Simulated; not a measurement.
# Relaxation around C on the P site in GaP

C on the P site in GaP, a crystal with space group F4̄3m: charge state +1, in a supercell of 54 atoms. The atoms were relaxed with r²SCAN.

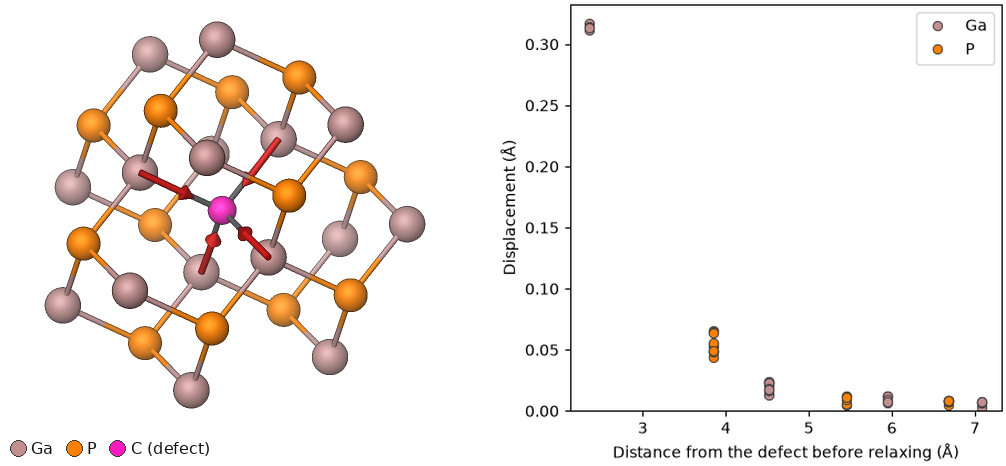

Left: the surroundings of the defect before relaxing, with arrows 5 times as long as the displacements. Right: how far each other atom moves.

The nearest neighbours of the C atom are four Ga. Their distance from it shrinks from 2.36 to 2.05 Å on average. The largest displacement of another atom is 0.32 Å; beyond 5.8 Å, half the shortest distance between a defect and its periodic image, no atom moves by more than 0.02 Å.

Run time: 13 min on 4 threads of Arm Neoverse V2, shared host (relaxation of atoms, r2SCAN, Ga27P26C, 54 atoms, charge +1, k-mesh 2×2×2, cutoff 500 eV).
